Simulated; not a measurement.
## Geometry relaxation of CH$_{2}$OSSi

- system: CH$_{2}$OSSi
- method: RKS PBE0-D4/def2-TZVP

Figures and captions count atoms from 1; the log counts them from 0 in places.

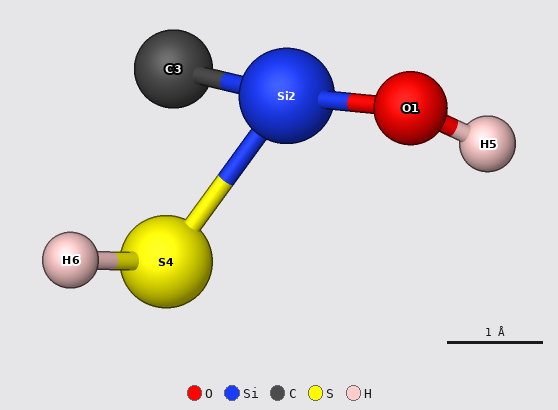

Fig. 1: The starting structure (ball-and-stick view, seen at a tilt; atoms are numbered from 1 in the order of the input). Bond lengths as drawn: C–Si 1.76 Å, H–O 0.98 Å, H–S 1.38 Å, O–Si 1.67 Å and S–Si 2.24 Å.

Input file:
```yaml
crystal:
  periodic: [false, false, false]
  atoms:
    - {symbol: O, position_ang: [-0.830174, -2.345358, 0.880888]}
    - {symbol: Si, position_ang: [0.039919, -0.970180, 0.509327]}
    - {symbol: C, position_ang: [1.187004, 0.301197, 0.082844]}
    - {symbol: S, position_ang: [-0.654278, 0.557875, -0.972679]}
    - {symbol: H, position_ang: [-0.781587, -3.058998, 0.214449]}
    - {symbol: H, position_ang: [-1.345446, 1.455251, -0.188745]}
basis:
  gaussian: {orbitals: def2-TZVP}
hamiltonian: {xc: pbe0, dispersion: d4}
relax: {f_tol: 0.005, max_steps: 200}
```

Hardware: 2 threads of Arm Neoverse N1, 45 GiB of memory available, shared host.

Command:
```bash
dft run in.yaml --threads 2 --pin off --events-out ev --progress --plain --max-ram 4352MiB
```

The program's output:
```
Functional definition: PBE0
  name "PBE0"
  cite "Adamo & Barone, J. Chem. Phys. 110, 6158 (1999) doi:10.1063/1.478522"
  cite "Perdew, Burke & Ernzerhof, Phys. Rev. Lett. 77, 3865 (1996) doi:10.1103/PhysRevLett.77.3865"
  parent pbe
  parameter a = 0.25
  parameter kappa = 0.804
  parameter beta = 0.06672455060314922
  exchange = (1 - a)*pbe_x(kappa = kappa, mu = beta*pi^2/3) + a*exact_x
  correlation = pbe_c(beta = beta)
958 factors; their error is unknown
mean field evaluation 1: about -21806.6768 eV, gradient 6.8e1 eV
mean field evaluation 2: about -21772.3258 eV, gradient 1.1e2 eV
mean field evaluation 4: about -21816.7345 eV, gradient 9.2e0 eV
mean field evaluation 8: about -21816.8876 eV, gradient 1.6e-1 eV
mean field evaluation 16: about -21816.9487 eV, gradient 6.4e-4 eV
mean field -21816.94865635 eV, -801.7580750618 hartree, gradient 1.5e-5 eV, S^2 0.000000; 0 other end points of the search recorded, 0 dependent functions left out
the calculation of the forces begins
reference -21816.94868291 eV, -801.7580760379 hartree; 23, 23 occupied and 125, 125 virtual orbitals, 958 factors
relax step   1: F+E_penalty+E_count = -21817.07987229 eV  Δ(F+E_penalty+E_count) = +0.000e0 eV  max|allowed force component| = 8.042e-1 eV/Å  Δτ_max = 0.0000 Å  (31 SCF iters, accepted)
these checks for a lower state are left out or cut short: starts, cluster_reference, orbital_swaps, neighbouring_geometries, increment
958 factors; their error is unknown
mean field -21817.00195370 eV, -801.7600337034 hartree, gradient 1.4e-5 eV, S^2 0.000000; 0 other end points of the search recorded, 0 dependent functions left out
[... from here on the field's lines of each further geometry are left out, up to the last ...]
relax step   2: F+E_penalty+E_count = -21817.13395429 eV  Δ(F+E_penalty+E_count) = -5.408e-2 eV  max|allowed force component| = 4.775e-1 eV/Å  Δτ_max = 0.0748 Å  (36 SCF iters, accepted)
relax step   3: F+E_penalty+E_count = -21817.15720556 eV  Δ(F+E_penalty+E_count) = -2.325e-2 eV  max|allowed force component| = 2.344e-1 eV/Å  Δτ_max = 0.0492 Å  (34 SCF iters, accepted)
relax step   4: F+E_penalty+E_count = -21817.16084376 eV  Δ(F+E_penalty+E_count) = -3.638e-3 eV  max|allowed force component| = 2.163e-1 eV/Å  Δτ_max = 0.0353 Å  (34 SCF iters, accepted)
relax step   5: F+E_penalty+E_count = -21817.16600941 eV  Δ(F+E_penalty+E_count) = -5.166e-3 eV  max|allowed force component| = 1.094e-1 eV/Å  Δτ_max = 0.0418 Å  (35 SCF iters, accepted)
relax step   6: F+E_penalty+E_count = -21817.16723014 eV  Δ(F+E_penalty+E_count) = -1.221e-3 eV  max|allowed force component| = 1.766e-1 eV/Å  Δτ_max = 0.0444 Å  (35 SCF iters, accepted)
relax step   7: F+E_penalty+E_count = -21817.16809086 eV  Δ(F+E_penalty+E_count) = -8.607e-4 eV  max|allowed force component| = 7.181e-2 eV/Å  Δτ_max = 0.0147 Å  (35 SCF iters, accepted)
relax step   8: F+E_penalty+E_count = -21817.16836762 eV  Δ(F+E_penalty+E_count) = -2.768e-4 eV  max|allowed force component| = 8.000e-2 eV/Å  Δτ_max = 0.0133 Å  (36 SCF iters, accepted)
relax step   9: F+E_penalty+E_count = -21817.16877394 eV  Δ(F+E_penalty+E_count) = -4.063e-4 eV  max|allowed force component| = 3.391e-2 eV/Å  Δτ_max = 0.0269 Å  (36 SCF iters, accepted)
relax step  10: F+E_penalty+E_count = -21817.16877885 eV  Δ(F+E_penalty+E_count) = -4.914e-6 eV  max|allowed force component| = 3.065e-2 eV/Å  Δτ_max = 0.0005 Å  (24 SCF iters, accepted)
relax step  11: F+E_penalty+E_count = -21817.16882629 eV  Δ(F+E_penalty+E_count) = -4.744e-5 eV  max|allowed force component| = 5.469e-2 eV/Å  Δτ_max = 0.0268 Å  (35 SCF iters, accepted)
relax step  12: F+E_penalty+E_count = -21817.16888109 eV  Δ(F+E_penalty+E_count) = -5.480e-5 eV  max|allowed force component| = 1.275e-2 eV/Å  Δτ_max = 0.0053 Å  (36 SCF iters, accepted)
relax step  13: F+E_penalty+E_count = -21817.16889838 eV  Δ(F+E_penalty+E_count) = -1.728e-5 eV  max|allowed force component| = 6.813e-3 eV/Å  Δτ_max = 0.0026 Å  (36 SCF iters, accepted)
relax step  14: F+E_penalty+E_count = -21817.16889983 eV  Δ(F+E_penalty+E_count) = -1.457e-6 eV  max|allowed force component| = 5.407e-3 eV/Å  Δτ_max = 0.0020 Å  (38 SCF iters, accepted)
the calculation of the forces begins
reference -21817.03593883 eV, -801.7612826340 hartree; 23, 23 occupied and 125, 125 virtual orbitals, 958 factors
relax step  15: F+E_penalty+E_count = -21817.16890206 eV  Δ(F+E_penalty+E_count) = -2.228e-6 eV  max|allowed force component| = 1.101e-3 eV/Å  Δτ_max = 0.0009 Å  (26 SCF iters, accepted)
958 factors; their error is unknown
mean field evaluation 128: about -21816.9744 eV, gradient 5.3e-2 eV
```

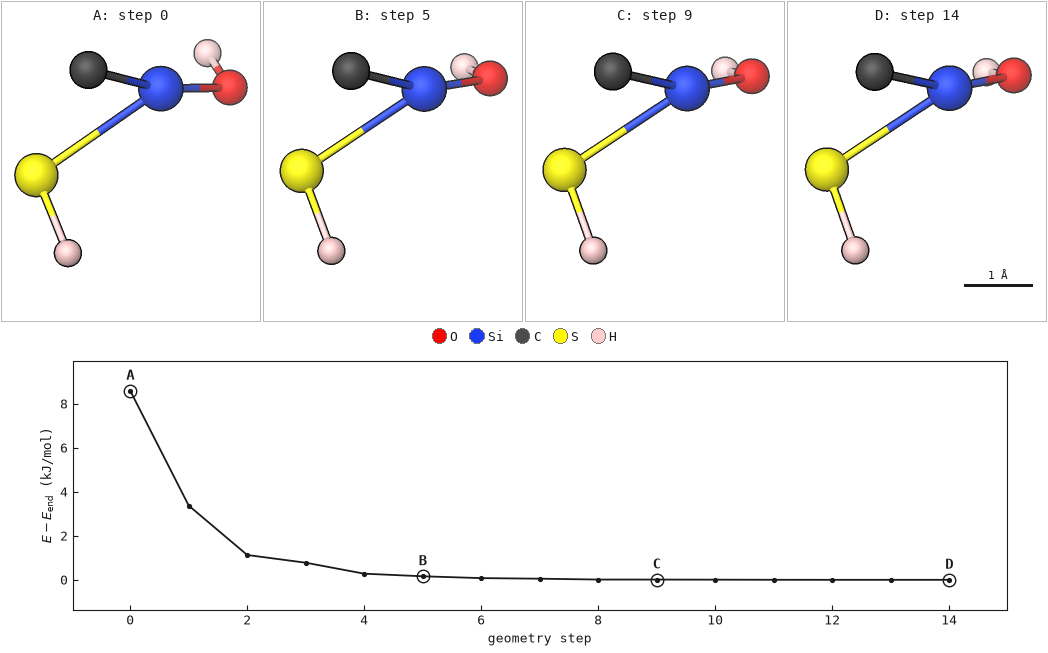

Fig. 2: Frames of the relaxation (ball-and-stick view, seen at a tilt) above the curves, on which the letters mark them (the first geometry is step 0 here and step 1 in the log).

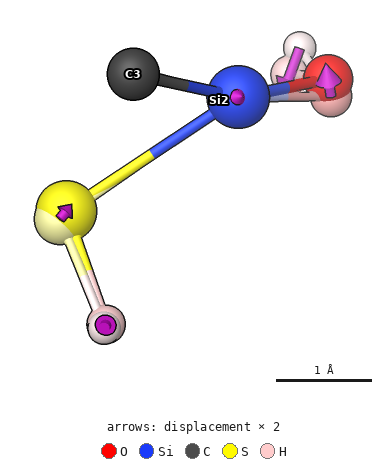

Fig. 3: Start (faint) and end (solid) with the displacements as pink arrows, magnified 2 times (ball-and-stick view, seen at a tilt). The two geometries are laid on each other by the best rigid fit. The largest move after the best rigid fit is that of H5, 0.30 Å. By element the largest moves are H 0.30 Å, O 0.20 Å, S 0.11 Å, Si 0.08 Å, C 0.03 Å. Among the contacts that change: Si2–S4 2.239 → 2.172 Å, O1–Si2 1.669 → 1.625 Å, S4–H6 1.378 → 1.356 Å, Si2–C3 1.765 → 1.744 Å. Among the angles that change: O1–Si2–C3 170.5° → 164.9°, Si2–O1–H5 115.1° → 119.5°. Over 14 geometry steps the energy falls by 8.59 kJ/mol. The largest force component goes from 0.8 to 0.0011 eV/Å. (Atoms are counted from 1 in the order of the input.)

```
mean field -21817.03591256 eV, -801.7612816686 hartree, gradient 2.4e-5 eV, S^2 0.000000; 1 other end points of the search recorded, 0 dependent functions left out
the calculation of the forces begins
reference -21817.03593883 eV, -801.7612826340 hartree; 23, 23 occupied and 125, 125 virtual orbitals, 958 factors
Total energy: -21817.16892833 eV, -801.7661699079 hartree
Atom 0 at    -0.631943    -2.371063     0.871465 Å, force     0.000340     0.000598     0.000129 eV/Å
Atom 1 at     0.077358    -0.939245     0.573901 Å, force    -0.000471    -0.000134     0.000083 eV/Å
Atom 2 at     1.174556     0.329728     0.098730 Å, force    -0.000032    -0.000000    -0.000151 eV/Å
Atom 3 at    -0.609939     0.467704    -0.931367 Å, force     0.000881    -0.001101    -0.000464 eV/Å
Atom 4 at    -1.005761    -2.874549     0.142652 Å, force    -0.000054    -0.000232    -0.000322 eV/Å
Atom 5 at    -1.388833     1.327214    -0.229298 Å, force    -0.000665     0.000870     0.000725 eV/Å
Dipole moment:    -0.673769    -0.517606    -0.083645 e Å
```

Trajectory as extended XYZ (Å, eV, eV/Å), 15 frames, from step=1 to step=15:
```
6
Properties=species:S:1:pos:R:3:forces:R:3 step=1 energy=-21817.07987
O    -0.8302   -2.3454    0.8809    0.7154   0.3828  -0.7706
Si    0.0399   -0.9702    0.5093   -0.4837  -0.0299  -0.2296
C     1.1870    0.3012    0.0828   -0.5891  -0.4255  -0.0039
S    -0.6543    0.5579   -0.9727    0.1537  -0.0164   0.8042
H    -0.7816   -3.0590    0.2144   -0.0797   0.5124   0.5042
H    -1.3454    1.4553   -0.1887    0.2833  -0.4234  -0.3042
6
Properties=species:S:1:pos:R:3:forces:R:3 step=2 energy=-21817.13395
O    -0.8052   -2.3239    0.8852    0.4634   0.3323  -0.4775
Si    0.0416   -0.9554    0.5073   -0.2891  -0.0772  -0.0953
C     1.1854    0.3030    0.0837   -0.2966  -0.2514   0.0193
S    -0.6323    0.5385   -0.9677    0.0694  -0.0715   0.4673
H    -0.8194   -3.0043    0.1948   -0.0602   0.1866   0.2774
H    -1.3545    1.3819   -0.1773    0.1132  -0.1188  -0.1912
6
Properties=species:S:1:pos:R:3:forces:R:3 step=3 energy=-21817.15721
O    -0.7584   -2.3238    0.8890    0.0880  -0.1083  -0.2344
Si    0.0408   -0.9579    0.5059   -0.0790   0.0468   0.1384
C     1.1704    0.2940    0.0922    0.0447   0.0245  -0.0231
S    -0.6325    0.5105   -0.9347    0.0730  -0.0162  -0.1539
H    -0.8487   -2.9692    0.1768   -0.0718   0.0159   0.1757
H    -1.3562    1.3862   -0.2030   -0.0549   0.0373   0.0973
6
Properties=species:S:1:pos:R:3:forces:R:3 step=4 energy=-21817.16084
O    -0.7391   -2.3273    0.8924    0.0687  -0.0524  -0.2163
Si    0.0478   -0.9542    0.5086   -0.0452   0.0402   0.0947
C     1.1744    0.3020    0.0957    0.0398   0.0145  -0.0061
S    -0.6208    0.5111   -0.9432    0.0050  -0.0245  -0.0290
H    -0.8796   -2.9529    0.1716   -0.0548  -0.0028   0.1430
H    -1.3673    1.3612   -0.1989   -0.0135   0.0250   0.0137
6
Properties=species:S:1:pos:R:3:forces:R:3 step=5 energy=-21817.16601
O    -0.7018   -2.3440    0.8832    0.0569   0.1054   0.0485
Si    0.0464   -0.9454    0.5252    0.0550   0.0439   0.0547
C     1.1749    0.3111    0.0995   -0.0444  -0.0615  -0.0026
S    -0.6219    0.5017   -0.9422    0.0135   0.0212  -0.0098
H    -0.9157   -2.9476    0.1692   -0.0568  -0.1094  -0.0850
H    -1.3664    1.3639   -0.2087   -0.0242   0.0005  -0.0059
6
Properties=species:S:1:pos:R:3:forces:R:3 step=6 energy=-21817.16723
O    -0.6730   -2.3515    0.8763    0.0305   0.0273  -0.0245
Si    0.0614   -0.9371    0.5497   -0.1766  -0.1706   0.0079
C     1.1789    0.3124    0.0987    0.0776   0.1298  -0.0556
S    -0.6167    0.4945   -0.9399    0.0418  -0.0427   0.0494
H    -0.9540   -2.9278    0.1587    0.0187   0.0514   0.0228
H    -1.3811    1.3492   -0.2175    0.0080   0.0049  -0.0001
6
Properties=species:S:1:pos:R:3:forces:R:3 step=7 energy=-21817.16809
O    -0.6595   -2.3569    0.8742   -0.0389  -0.0701  -0.0385
Si    0.0588   -0.9366    0.5527    0.0036  -0.0102  -0.0022
C     1.1792    0.3172    0.0998   -0.0160   0.0129  -0.0158
S    -0.6153    0.4894   -0.9369    0.0192  -0.0046   0.0066
H    -0.9664   -2.9220    0.1576    0.0332   0.0718   0.0488
H    -1.3813    1.3487   -0.2213   -0.0011   0.0002   0.0011
6
Properties=species:S:1:pos:R:3:forces:R:3 step=8 energy=-21817.16837
O    -0.6583   -2.3583    0.8751    0.0203   0.0279   0.0800
Si    0.0627   -0.9392    0.5550    0.0303   0.0396  -0.0011
C     1.1789    0.3189    0.0989   -0.0255  -0.0087  -0.0017
S    -0.6135    0.4854   -0.9355    0.0067  -0.0063  -0.0001
H    -0.9702   -2.9097    0.1545   -0.0357  -0.0537  -0.0787
H    -1.3841    1.3427   -0.2219    0.0040   0.0013   0.0016
6
Properties=species:S:1:pos:R:3:forces:R:3 step=9 energy=-21817.16877
O    -0.6431   -2.3646    0.8731   -0.0173  -0.0339   0.0050
Si    0.0700   -0.9384    0.5654    0.0118   0.0198  -0.0066
C     1.1764    0.3246    0.0993   -0.0046   0.0061  -0.0062
S    -0.6118    0.4761   -0.9342    0.0040  -0.0010   0.0109
H    -0.9899   -2.8925    0.1482    0.0037   0.0103   0.0020
H    -1.3862    1.3345   -0.2257    0.0024  -0.0014  -0.0051
6
Properties=species:S:1:pos:R:3:forces:R:3 step=10 energy=-21817.16878
O    -0.6429   -2.3649    0.8731   -0.0166  -0.0306   0.0024
Si    0.0699   -0.9384    0.5654    0.0127   0.0199  -0.0076
C     1.1763    0.3247    0.0991   -0.0052   0.0039  -0.0044
S    -0.6114    0.4765   -0.9343    0.0022  -0.0037   0.0123
H    -0.9902   -2.8925    0.1482    0.0043   0.0109   0.0029
H    -1.3862    1.3344   -0.2255    0.0026  -0.0003  -0.0056
6
Properties=species:S:1:pos:R:3:forces:R:3 step=11 energy=-21817.16883
O    -0.6291   -2.3731    0.8715   -0.0286  -0.0345  -0.0547
Si    0.0788   -0.9402    0.5750   -0.0071   0.0053  -0.0025
C     1.1735    0.3307    0.0990   -0.0005  -0.0002  -0.0018
S    -0.6102    0.4671   -0.9305    0.0044  -0.0036  -0.0001
H    -1.0087   -2.8741    0.1421    0.0299   0.0390   0.0539
H    -1.3889    1.3293   -0.2310    0.0019  -0.0060   0.0051
6
Properties=species:S:1:pos:R:3:forces:R:3 step=12 energy=-21817.16888
O    -0.6325   -2.3703    0.8716   -0.0051  -0.0104  -0.0119
Si    0.0780   -0.9391    0.5740    0.0022  -0.0033   0.0011
C     1.1741    0.3308    0.0987    0.0045  -0.0023   0.0005
S    -0.6096    0.4664   -0.9321   -0.0064   0.0091   0.0069
H    -1.0064   -2.8731    0.1419    0.0056   0.0073   0.0128
H    -1.3882    1.3249   -0.2281   -0.0009  -0.0004  -0.0094
6
Properties=species:S:1:pos:R:3:forces:R:3 step=13 energy=-21817.16890
O    -0.6309   -2.3717    0.8711    0.0021   0.0068   0.0017
Si    0.0770   -0.9387    0.5748   -0.0013  -0.0068   0.0002
C     1.1747    0.3295    0.0986   -0.0006   0.0012  -0.0001
S    -0.6099    0.4676   -0.9313    0.0037  -0.0054  -0.0025
H    -1.0065   -2.8739    0.1425   -0.0002  -0.0007  -0.0024
H    -1.3889    1.3270   -0.2296   -0.0036   0.0050   0.0032
6
Properties=species:S:1:pos:R:3:forces:R:3 step=14 energy=-21817.16890
O    -0.6324   -2.3708    0.8716   -0.0001  -0.0027   0.0000
Si    0.0780   -0.9398    0.5734   -0.0007   0.0054  -0.0003
C     1.1744    0.3301    0.0990    0.0003  -0.0009  -0.0004
S    -0.6100    0.4676   -0.9313    0.0013  -0.0003  -0.0005
H    -1.0057   -2.8745    0.1427   -0.0006  -0.0009   0.0001
H    -1.3888    1.3272   -0.2293   -0.0002  -0.0005   0.0010
6
Properties=species:S:1:pos:R:3:forces:R:3 step=15 energy=-21817.16890
O    -0.6319   -2.3711    0.8715    0.0003   0.0006   0.0001
Si    0.0774   -0.9392    0.5739   -0.0005  -0.0001   0.0001
C     1.1746    0.3297    0.0987    0.0000   0.0000  -0.0002
S    -0.6099    0.4677   -0.9314    0.0009  -0.0011  -0.0005
H    -1.0058   -2.8745    0.1427   -0.0001  -0.0002  -0.0003
H    -1.3888    1.3272   -0.2293   -0.0007   0.0009   0.0007
```

Results in brief:

| quantity | value |
| --- | --- |
| outcome | converged |
| total energy | −21817.1689 eV |
| mean-field energy | −21817.0359 eV |
| dispersion energy | −0.1330 eV |
| SCF solution under orbital rotations | stable |
| largest force (length of the vector) at the end | 0.001 eV/Å |
| dipole moment | 4.10 D |
| wall time | 76 s (CPU time 2.5 min) |
| peak memory | 0.3 GiB |
